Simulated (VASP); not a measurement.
# ZrO2: molecular dynamics, part 2 of 3

Wanted: temperature, pressure and structure of ZrO2 along a short trajectory. The start is a cell from a database of measured crystal structures.

VASP 6.6.1; PBE; plane waves and PAW (Zr_sv, O).

So far: The structure; Relax the host.

## Step 2: Relax the host (continued)

Relaxation path:

| step | energy less that of the first step (eV) | largest force (eV/Å) | pressure (GPa) | volume (Å³) |
| --- | --- | --- | --- | --- |
| 1 | 0.0000 | 0.0243 | 5.65 | 66.95 |
| 2 | -0.0055 | 0.2303 | -4.79 | 70.05 |
| 3 | -0.0279 | 0.1350 | -0.06 | 68.56 |
| 4 | -0.0309 | 0.1289 | -0.04 | 68.62 |
| 5 | -0.0365 | 0.1087 | 0.09 | 68.81 |
| 6 | -0.0325 | 0.0513 | 0.59 | 69.19 |
| 7 | -0.0375 | 0.0936 | 0.21 | 68.93 |
| 8 | -0.0396 | 0.0760 | 0.17 | 69.02 |
| 9 | -0.0430 | 0.0175 | -0.11 | 69.30 |
| 10 | -0.0432 | 0.0041 | -0.14 | 69.36 |
| 11 | -0.0432 | 0.0013 | -0.17 | 69.37 |
| 12 | -0.0432 | 0.0044 | 0.03 | 69.30 |

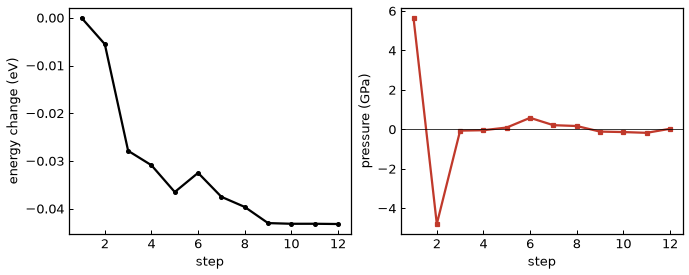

Energy and pressure along the relaxation.

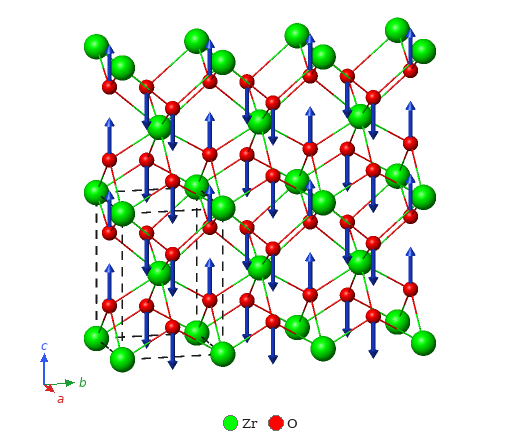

Displacements in the relaxation, exaggerated, measured against the changing cell; the longest in the cell stands for 0.05 Å. 1×3×2 cells are drawn. Some periodic images of atoms are drawn too.

| conventional cell, symmetrised | before | after | change |
| --- | --- | --- | --- |
| a (Å) | 3.596 | 3.622 | +0.7 % |
| b (Å) | 3.596 | 3.622 | +0.7 % |
| c (Å) | 5.177 | 5.282 | +2.0 % |
| volume (Å³/atom) | 11.16 | 11.55 | +3.5 % |

The atoms that moved most (Å, as changes of fractional coordinates times the final cell):

| atom | dx | dy | dz | length |
| --- | --- | --- | --- | --- |
| O4 | 0.000 | 0.000 | 0.051 | 0.051 |
| O6 | 0.000 | 0.000 | -0.051 | 0.051 |
| O5 | 0.000 | 0.000 | -0.051 | 0.051 |
| O3 | 0.000 | 0.000 | 0.051 | 0.051 |

The relaxed structure:

```cif
data_structure
_symmetry_space_group_name_H-M 'P 1'
_symmetry_Int_Tables_number 1
_cell_length_a 3.6221
_cell_length_b 3.6221
_cell_length_c 5.2822
_cell_angle_alpha 90.000
_cell_angle_beta 90.000
_cell_angle_gamma 90.000
_cell_volume 69.30
loop_
_atom_site_label
_atom_site_type_symbol
_atom_site_fract_x
_atom_site_fract_y
_atom_site_fract_z
_atom_site_occupancy
Zr1 Zr 0.50000 0.50000 0.50000 1
Zr2 Zr 0.00000 0.00000 0.00000 1
O3 O 0.50000 0.00000 0.80669 1
O4 O 0.50000 0.00000 0.30669 1
O5 O 0.00000 0.50000 0.69331 1
O6 O 0.00000 0.50000 0.19331 1
```

A gap read on the k-mesh alone can miss the band edges.

Numbers from this step:

| Quantity | Value |
| --- | --- |
| electronic cycles | 88 |
| electrons | 48 |
| free energy (TOTEN) | -57.3364 eV |
| Fermi energy | 6.621 eV |
| metallic | no |
| gap on the k-mesh | 4.030 eV |
| least direct gap on the k-mesh | 4.118 eV |

The run ended after 12 ionic steps, 0.043 eV below its first step, once forces and stress met EDIFFG = -0.02.

## Step 3: Molecular dynamics

System of this step: ZrO2. Symmetry: P4_2/nmc, No. 137, tetragonal system. The conventional cell has a = 3.622 Å, b = 3.622 Å, c = 5.282 Å, α = 90.00°, β = 90.00°, γ = 90.00°. Nearest to Zr lie 8 O at 2.08 to 2.43 Å. Nearest to O lie 4 Zr at 2.08 to 2.43 Å. Farther neighbours and most contacts between anions are not listed.

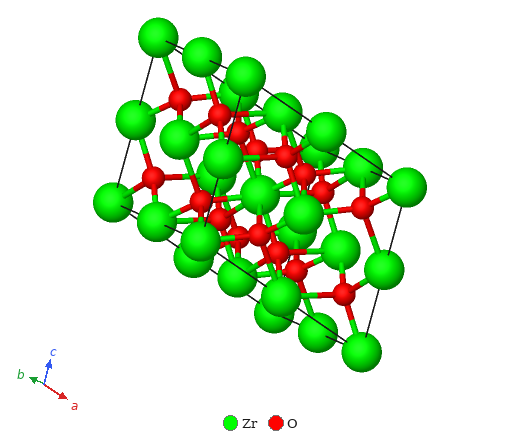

The cell of this step (zirconium green, oxygen red). Bonds to atoms that aren't drawn are left out. Some periodic images of atoms are drawn too.

Few k-points, a looser threshold and, at fixed cell, a modest cutoff make many steps affordable, at some cost in the accuracy of forces and more in that of pressure. The electronic smearing is set to the highest ionic temperature of the stage, and to no less than 300 K.

INCAR reads:

```
SYSTEM = ZrO2
PREC = Normal
ENCUT = 340
EDIFF = 1E-04
NELM = 120
ISMEAR = -1
SIGMA = 0.0431
LREAL = Auto
ALGO = VeryFast
GGA = PE
NBANDS = 120
LWAVE = .FALSE.
LCHARG = .FALSE.
NCORE = 4
IBRION = 0
NSW = 200
POTIM = 1
TEBEG = 500
TEEND = 500
ISYM = 0
ISIF = 2
NELMIN = 4
MAXMIX = 40
NBLOCK = 1
RANDOM_SEED = 627128 0 0
NWRITE = 1
MDALGO = 1
ANDERSEN_PROB = 0.1
```

POSCAR reads:

```
ZrO2
1.0
   -3.6221409010      3.6221409010      5.2822240000
    3.6221409010     -3.6221409010      5.2822240000
    3.6221409010      3.6221409010     -5.2822240000
Zr O
8 16
Direct
    0.5000000000      0.5000000000      0.5000000000
    0.0000000000      0.0000000000      0.5000000000
    0.0000000000      0.5000000000      0.0000000000
    0.5000000000      0.0000000000      0.0000000000
    0.0000000000      0.0000000000      0.0000000000
    0.5000000000      0.5000000000      0.0000000000
    0.5000000000      0.0000000000      0.5000000000
    0.0000000000      0.5000000000      0.5000000000
    0.4033459715      0.6533459715      0.2500000000
    0.9033459715      0.1533459715      0.2500000000
    0.9033459716      0.6533459715      0.7500000000
    0.4033459716      0.1533459715      0.7500000000
    0.1533459716      0.4033459715      0.2500000000
    0.6533459716      0.9033459715      0.2500000000
    0.6533459716      0.4033459715      0.7500000000
    0.1533459716      0.9033459715      0.7500000000
    0.5966540284      0.3466540284      0.2500000000
    0.0966540284      0.8466540284      0.2500000000
    0.0966540285      0.3466540284      0.7500000000
    0.5966540285      0.8466540284      0.7500000000
    0.3466540285      0.0966540284      0.2500000000
    0.8466540285      0.5966540284      0.2500000000
    0.8466540285      0.0966540284      0.7500000000
    0.3466540285      0.5966540284      0.7500000000
```

KPOINTS reads:

```
Automatic mesh
0
Gamma
1 1 1
0 0 0
```

The projector-augmented-wave data sets are Zr_sv and O (PBE family, release 64).

Launch:

```sh
mpirun -np 4 vasp_gam
```

Log:

```text
[banner, memory and clock lines left out]
running    4 mpi-ranks, on    1 nodes
 distrk:  each k-point on    4 cores,    1 groups
 distr:  one band on    4 cores,    1 groups

 POSCAR found type information on POSCAR ZrO
 POSCAR found :  2 types and      24 ions
 LDA part: xc-table for (Slater+PW92), standard interpolation
 POSCAR, INCAR and KPOINTS ok, starting setup
 FFT: planning ... GRIDC
 FFT: planning ... GRID_SOFT
 FFT: planning ... GRID
 WAVECAR not read
 prediction of wavefunctions initialized - no I/O
 entering main loop
       N       E                     dE             d eps       ncg     rms          rms(c)
RMM:   1     0.347722023401E+04    0.34772E+04   -0.72900E+04   120   0.104E+03
RMM:   2     0.129569720237E+04   -0.21815E+04   -0.24258E+04   120   0.343E+02
RMM:   3     0.217824164762E+03   -0.10779E+04   -0.11711E+04   120   0.225E+02
RMM:   4    -0.527174642743E+02   -0.27054E+03   -0.38221E+03   120   0.172E+02
RMM:   5    -0.189021061251E+03   -0.13630E+03   -0.12429E+03   120   0.813E+01
RMM:   6    -0.242398699715E+03   -0.53378E+02   -0.50102E+02   120   0.546E+01
RMM:   7    -0.259789847714E+03   -0.17391E+02   -0.17549E+02   120   0.293E+01
RMM:   8    -0.266890990635E+03   -0.71011E+01   -0.71309E+01   120   0.216E+01
RMM:   9    -0.273775822754E+03   -0.68848E+01   -0.69573E+01   428   0.134E+01
RMM:  10    -0.274800231873E+03   -0.10244E+01   -0.96198E+00   424   0.488E+00
RMM:  11    -0.275067156337E+03   -0.26692E+00   -0.24880E+00   424   0.292E+00
RMM:  12    -0.275148248583E+03   -0.81092E-01   -0.76874E-01   423   0.161E+00    0.697E+01
RMM:  13    -0.227644935856E+03    0.47503E+02   -0.22236E+02   420   0.324E+01    0.312E+01
RMM:  14    -0.227181148994E+03    0.46379E+00   -0.13726E+01   364   0.824E+00    0.129E+01
RMM:  15    -0.227419069503E+03   -0.23792E+00   -0.50598E+00   337   0.382E+00    0.286E+00
RMM:  16    -0.227538515867E+03   -0.11945E+00   -0.11566E+00   336   0.237E+00    0.951E-01
RMM:  17    -0.227580115581E+03   -0.41600E-01   -0.47656E-01   378   0.131E+00    0.580E-01
RMM:  18    -0.227596505619E+03   -0.16390E-01   -0.19937E-01   418   0.764E-01    0.418E-01
RMM:  19    -0.227602779151E+03   -0.62735E-02   -0.74990E-02   420   0.485E-01    0.221E-01
RMM:  20    -0.227606117116E+03   -0.33380E-02   -0.34981E-02   398   0.310E-01    0.145E-01
RMM:  21    -0.227607359215E+03   -0.12421E-02   -0.13689E-02   402   0.205E-01    0.884E-02
RMM:  22    -0.227607919715E+03   -0.56050E-03   -0.57930E-03   383   0.149E-01    0.631E-02
RMM:  23    -0.227608217596E+03   -0.29788E-03   -0.32519E-03   363   0.118E-01    0.107E-01
RMM:  24    -0.227608326162E+03   -0.10857E-03   -0.13846E-03   283   0.734E-02    0.853E-02
RMM:  25    -0.227608388135E+03   -0.61972E-04   -0.75569E-04   256   0.576E-02
      1 T=   499. E= -.22612599E+03 F= -.22760839E+03 E0= -.22760839E+03  EK= 0.14824E+01 SP= 0.00E+00 SK= 0.00E+00
 bond charge predicted
       N       E                     dE             d eps       ncg     rms          rms(c)
RMM:   1    -0.227568660373E+03    0.39666E-01   -0.74700E+00   240   0.781E+00    0.560E-01
RMM:   2    -0.227589439228E+03   -0.20779E-01   -0.26669E-01   269   0.170E+00    0.411E-01
RMM:   3    -0.227594258448E+03   -0.48192E-02   -0.52887E-02   405   0.523E-01    0.550E-01
RMM:   4    -0.227596565840E+03   -0.23074E-02   -0.13501E-02   414   0.288E-01    0.867E-01
RMM:   5    -0.227598916646E+03   -0.23508E-02   -0.60253E-03   405   0.180E-01    0.113E+00
RMM:   6    -0.227600119576E+03   -0.12029E-02   -0.28045E-03   362   0.113E-01    0.125E+00
RMM:   7    -0.227595778397E+03    0.43412E-02   -0.49004E-03   346   0.235E-01    0.761E-01
RMM:   8    -0.227594554507E+03    0.12239E-02   -0.36895E-03   363   0.166E-01    0.483E-01
RMM:   9    -0.227594962492E+03   -0.40798E-03   -0.99110E-04   346   0.867E-02    0.471E-01
RMM:  10    -0.227594316393E+03    0.64610E-03   -0.63749E-03   416   0.270E-01    0.204E-01
RMM:  11    -0.227594315024E+03    0.13692E-05   -0.20020E-03   301   0.171E-01    0.230E-01
RMM:  12    -0.227594183622E+03    0.13140E-03   -0.84281E-04   284   0.893E-02    0.365E-02
RMM:  13    -0.227594218955E+03   -0.35333E-04   -0.49662E-04   224   0.516E-02
      2 T=   438. E= -.22629283E+03 F= -.22759422E+03 E0= -.22759422E+03  EK= 0.13014E+01 SP= 0.00E+00 SK= 0.00E+00
[... from here on, the cycles between the ionic steps are left out ...]
      4 T=   526. E= -.22597179E+03 F= -.22753439E+03 E0= -.22753439E+03  EK= 0.15626E+01 SP= 0.00E+00 SK= 0.00E+00
      7 T=   353. E= -.22630578E+03 F= -.22735593E+03 E0= -.22735593E+03  EK= 0.10501E+01 SP= 0.00E+00 SK= 0.00E+00
     10 T=   340. E= -.22616196E+03 F= -.22717296E+03 E0= -.22717296E+03  EK= 0.10110E+01 SP= 0.00E+00 SK= 0.00E+00
     13 T=   520. E= -.22557719E+03 F= -.22712272E+03 E0= -.22712272E+03  EK= 0.15455E+01 SP= 0.00E+00 SK= 0.00E+00
     16 T=   449. E= -.22574290E+03 F= -.22707911E+03 E0= -.22707911E+03  EK= 0.13362E+01 SP= 0.00E+00 SK= 0.00E+00
     19 T=   352. E= -.22594428E+03 F= -.22698945E+03 E0= -.22698945E+03  EK= 0.10452E+01 SP= 0.00E+00 SK= 0.00E+00
     22 T=   375. E= -.22576510E+03 F= -.22688047E+03 E0= -.22688047E+03  EK= 0.11154E+01 SP= 0.00E+00 SK= 0.00E+00
     25 T=   386. E= -.22562036E+03 F= -.22676740E+03 E0= -.22676740E+03  EK= 0.11470E+01 SP= 0.00E+00 SK= 0.00E+00
     28 T=   386. E= -.22552606E+03 F= -.22667346E+03 E0= -.22667346E+03  EK= 0.11474E+01 SP= 0.00E+00 SK= 0.00E+00
     31 T=   354. E= -.22556687E+03 F= -.22661819E+03 E0= -.22661819E+03  EK= 0.10513E+01 SP= 0.00E+00 SK= 0.00E+00
     34 T=   374. E= -.22550853E+03 F= -.22662009E+03 E0= -.22662009E+03  EK= 0.11116E+01 SP= 0.00E+00 SK= 0.00E+00
     37 T=   473. E= -.22522461E+03 F= -.22663113E+03 E0= -.22663113E+03  EK= 0.14065E+01 SP= 0.00E+00 SK= 0.00E+00
     40 T=   482. E= -.22517859E+03 F= -.22661193E+03 E0= -.22661193E+03  EK= 0.14333E+01 SP= 0.00E+00 SK= 0.00E+00
     43 T=   587. E= -.22482698E+03 F= -.22657130E+03 E0= -.22657130E+03  EK= 0.17443E+01 SP= 0.00E+00 SK= 0.00E+00
     46 T=   490. E= -.22504277E+03 F= -.22650021E+03 E0= -.22650021E+03  EK= 0.14574E+01 SP= 0.00E+00 SK= 0.00E+00
[...]
WARNING in EDDRMM: call to ZHEGV failed, returncode =   8  4     41
     49 T=   466. E= -.22507042E+03 F= -.22645497E+03 E0= -.22645497E+03  EK= 0.13846E+01 SP= 0.00E+00 SK= 0.00E+00
     52 T=   513. E= -.22494117E+03 F= -.22646653E+03 E0= -.22646653E+03  EK= 0.15254E+01 SP= 0.00E+00 SK= 0.00E+00
     55 T=   413. E= -.22522143E+03 F= -.22644950E+03 E0= -.22644950E+03  EK= 0.12281E+01 SP= 0.00E+00 SK= 0.00E+00
[...]
WARNING in EDDRMM: call to ZHEGV failed, returncode =   8  4     44
     58 T=   439. E= -.22513027E+03 F= -.22643626E+03 E0= -.22643626E+03  EK= 0.13060E+01 SP= 0.00E+00 SK= 0.00E+00
     61 T=   507. E= -.22490897E+03 F= -.22641602E+03 E0= -.22641602E+03  EK= 0.15071E+01 SP= 0.00E+00 SK= 0.00E+00
     64 T=   488. E= -.22493060E+03 F= -.22638223E+03 E0= -.22638223E+03  EK= 0.14516E+01 SP= 0.00E+00 SK= 0.00E+00
     67 T=   419. E= -.22513408E+03 F= -.22638003E+03 E0= -.22638003E+03  EK= 0.12459E+01 SP= 0.00E+00 SK= 0.00E+00
     70 T=   400. E= -.22521834E+03 F= -.22640693E+03 E0= -.22640693E+03  EK= 0.11886E+01 SP= 0.00E+00 SK= 0.00E+00
     73 T=   456. E= -.22517954E+03 F= -.22653454E+03 E0= -.22653454E+03  EK= 0.13550E+01 SP= 0.00E+00 SK= 0.00E+00
     76 T=   449. E= -.22533024E+03 F= -.22666499E+03 E0= -.22666499E+03  EK= 0.13347E+01 SP= 0.00E+00 SK= 0.00E+00
[...]
WARNING in EDDRMM: call to ZHEGV failed, returncode =   8  4     39
     79 T=   524. E= -.22523010E+03 F= -.22678741E+03 E0= -.22678741E+03  EK= 0.15573E+01 SP= 0.00E+00 SK= 0.00E+00
[...]
WARNING in EDDRMM: call to ZHEGV failed, returncode =   8  4     47
WARNING in EDDRMM: call to ZHEGV failed, returncode =   6  3     66
     82 T=   475. E= -.22542765E+03 F= -.22683981E+03 E0= -.22683981E+03  EK= 0.14122E+01 SP= 0.00E+00 SK= 0.00E+00
     85 T=   461. E= -.22547590E+03 F= -.22684605E+03 E0= -.22684605E+03  EK= 0.13702E+01 SP= 0.00E+00 SK= 0.00E+00
     88 T=   396. E= -.22555095E+03 F= -.22672759E+03 E0= -.22672759E+03  EK= 0.11766E+01 SP= 0.00E+00 SK= 0.00E+00
[...]
WARNING in EDDRMM: call to ZHEGV failed, returncode =   6  3     58
     91 T=   354. E= -.22553317E+03 F= -.22658647E+03 E0= -.22658647E+03  EK= 0.10533E+01 SP= 0.00E+00 SK= 0.00E+00
     94 T=   339. E= -.22557770E+03 F= -.22658601E+03 E0= -.22658601E+03  EK= 0.10083E+01 SP= 0.00E+00 SK= 0.00E+00
     97 T=   343. E= -.22553020E+03 F= -.22655064E+03 E0= -.22655064E+03  EK= 0.10204E+01 SP= 0.00E+00 SK= 0.00E+00
[...]
WARNING in EDDRMM: call to ZHEGV failed, returncode =   6  3     65
    100 T=   409. E= -.22535614E+03 F= -.22657118E+03 E0= -.22657118E+03  EK= 0.12150E+01 SP= 0.00E+00 SK= 0.00E+00
[...]
WARNING in EDDRMM: call to ZHEGV failed, returncode =   6  3     45
    103 T=   395. E= -.22540753E+03 F= -.22658307E+03 E0= -.22658307E+03  EK= 0.11755E+01 SP= 0.00E+00 SK= 0.00E+00
    106 T=   415. E= -.22535668E+03 F= -.22659076E+03 E0= -.22659076E+03  EK= 0.12341E+01 SP= 0.00E+00 SK= 0.00E+00
    109 T=   400. E= -.22542794E+03 F= -.22661777E+03 E0= -.22661777E+03  EK= 0.11898E+01 SP= 0.00E+00 SK= 0.00E+00
    112 T=   425. E= -.22539137E+03 F= -.22665530E+03 E0= -.22665530E+03  EK= 0.12639E+01 SP= 0.00E+00 SK= 0.00E+00
    115 T=   413. E= -.22537560E+03 F= -.22660306E+03 E0= -.22660306E+03  EK= 0.12275E+01 SP= 0.00E+00 SK= 0.00E+00
    118 T=   359. E= -.22535001E+03 F= -.22641691E+03 E0= -.22641691E+03  EK= 0.10669E+01 SP= 0.00E+00 SK= 0.00E+00
    121 T=   373. E= -.22512638E+03 F= -.22623602E+03 E0= -.22623602E+03  EK= 0.11096E+01 SP= 0.00E+00 SK= 0.00E+00
    124 T=   392. E= -.22502706E+03 F= -.22619113E+03 E0= -.22619113E+03  EK= 0.11641E+01 SP= 0.00E+00 SK= 0.00E+00
[...]
WARNING in EDDRMM: call to ZHEGV failed, returncode =   6  3     63
    127 T=   315. E= -.22527069E+03 F= -.22620610E+03 E0= -.22620610E+03  EK= 0.93540E+00 SP= 0.00E+00 SK= 0.00E+00
[...]
WARNING in EDDRMM: call to ZHEGV failed, returncode =   6  3     34
WARNING in EDDRMM: call to ZHEGV failed, returncode =   6  3     40
    130 T=   303. E= -.22537117E+03 F= -.22627139E+03 E0= -.22627139E+03  EK= 0.90023E+00 SP= 0.00E+00 SK= 0.00E+00
    133 T=   360. E= -.22537122E+03 F= -.22644271E+03 E0= -.22644271E+03  EK= 0.10715E+01 SP= 0.00E+00 SK= 0.00E+00
    136 T=   629. E= -.22466913E+03 F= -.22654057E+03 E0= -.22654057E+03  EK= 0.18714E+01 SP= 0.00E+00 SK= 0.00E+00
[...]
WARNING in EDDRMM: call to ZHEGV failed, returncode =   6  3     77
    139 T=   682. E= -.22445942E+03 F= -.22648824E+03 E0= -.22648824E+03  EK= 0.20288E+01 SP= 0.00E+00 SK= 0.00E+00
    142 T=   543. E= -.22473751E+03 F= -.22635056E+03 E0= -.22635056E+03  EK= 0.16131E+01 SP= 0.00E+00 SK= 0.00E+00
    145 T=   466. E= -.22476818E+03 F= -.22615212E+03 E0= -.22615212E+03  EK= 0.13839E+01 SP= 0.00E+00 SK= 0.00E+00
    148 T=   377. E= -.22494348E+03 F= -.22606535E+03 E0= -.22606535E+03  EK= 0.11219E+01 SP= 0.00E+00 SK= 0.00E+00
    151 T=   368. E= -.22493157E+03 F= -.22602690E+03 E0= -.22602690E+03  EK= 0.10953E+01 SP= 0.00E+00 SK= 0.00E+00
    154 T=   449. E= -.22464471E+03 F= -.22598005E+03 E0= -.22598005E+03  EK= 0.13353E+01 SP= 0.00E+00 SK= 0.00E+00
    157 T=   447. E= -.22470595E+03 F= -.22603546E+03 E0= -.22603546E+03  EK= 0.13295E+01 SP= 0.00E+00 SK= 0.00E+00
[...]
WARNING in EDDRMM: call to ZHEGV failed, returncode =   6  3     85
    160 T=   473. E= -.22469300E+03 F= -.22609906E+03 E0= -.22609906E+03  EK= 0.14061E+01 SP= 0.00E+00 SK= 0.00E+00
    163 T=   492. E= -.22464055E+03 F= -.22610430E+03 E0= -.22610430E+03  EK= 0.14638E+01 SP= 0.00E+00 SK= 0.00E+00
    166 T=   377. E= -.22497709E+03 F= -.22609731E+03 E0= -.22609731E+03  EK= 0.11202E+01 SP= 0.00E+00 SK= 0.00E+00
    169 T=   402. E= -.22498710E+03 F= -.22618337E+03 E0= -.22618337E+03  EK= 0.11963E+01 SP= 0.00E+00 SK= 0.00E+00
[...]
WARNING in EDDRMM: call to ZHEGV failed, returncode =   6  3     64
    172 T=   444. E= -.22492940E+03 F= -.22625039E+03 E0= -.22625039E+03  EK= 0.13210E+01 SP= 0.00E+00 SK= 0.00E+00
    175 T=   470. E= -.22482504E+03 F= -.22622106E+03 E0= -.22622106E+03  EK= 0.13960E+01 SP= 0.00E+00 SK= 0.00E+00
    178 T=   531. E= -.22467049E+03 F= -.22624936E+03 E0= -.22624936E+03  EK= 0.15789E+01 SP= 0.00E+00 SK= 0.00E+00
    181 T=   550. E= -.22464245E+03 F= -.22627788E+03 E0= -.22627788E+03  EK= 0.16354E+01 SP= 0.00E+00 SK= 0.00E+00
    184 T=   585. E= -.22459326E+03 F= -.22633346E+03 E0= -.22633346E+03  EK= 0.17402E+01 SP= 0.00E+00 SK= 0.00E+00
    187 T=   529. E= -.22481685E+03 F= -.22638872E+03 E0= -.22638872E+03  EK= 0.15719E+01 SP= 0.00E+00 SK= 0.00E+00
    190 T=   549. E= -.22479497E+03 F= -.22642694E+03 E0= -.22642694E+03  EK= 0.16320E+01 SP= 0.00E+00 SK= 0.00E+00
    193 T=   524. E= -.22485333E+03 F= -.22641096E+03 E0= -.22641096E+03  EK= 0.15576E+01 SP= 0.00E+00 SK= 0.00E+00
    196 T=   466. E= -.22497260E+03 F= -.22635781E+03 E0= -.22635781E+03  EK= 0.13852E+01 SP= 0.00E+00 SK= 0.00E+00
    199 T=   524. E= -.22474987E+03 F= -.22630862E+03 E0= -.22630862E+03  EK= 0.15588E+01 SP= 0.00E+00 SK= 0.00E+00
 bond charge predicted
 prediction of wavefunctions
       N       E                     dE             d eps       ncg     rms          rms(c)
RMM:   1    -0.226309832284E+03   -0.12639E-02   -0.16110E+00   240   0.353E+00    0.236E-01
RMM:   2    -0.226314443649E+03   -0.46114E-02   -0.58648E-02   268   0.771E-01    0.114E-01
RMM:   3    -0.226315448882E+03   -0.10052E-02   -0.11944E-02   387   0.237E-01    0.784E-02
RMM:   4    -0.226315565509E+03   -0.11663E-03   -0.25598E-03   367   0.107E-01    0.431E-02
RMM:   5    -0.226315633016E+03   -0.67507E-04   -0.91598E-04   262   0.613E-02
    200 T=   549. E= -.22468407E+03 F= -.22631563E+03 E0= -.22631563E+03  EK= 0.16316E+01 SP= 0.00E+00 SK= 0.00E+00
 bond charge predicted
 prediction of wavefunctions
 wavefunctions rotated
```

It took 6.5 min on 4 MPI ranks of AMD EPYC 7R43, shared host; peak memory 0.42 GiB.

(Part 2 of 3 ends here.)

[Lines on the potential files, build, host, timing and source positions are cut from VASP's logs without a mark.]

[Logs are printed without paths, hosts, clocks, repeated set-up lines and the standing remarks that a program may print on its own settings, such as how far it seeks lower states.]

[Hosts, paths, dates, database ids (printed as entryN), source tags and the programs' standing remarks are cut or masked in the printed files.]

[Runs that stopped without an error message from VASP are left out.]
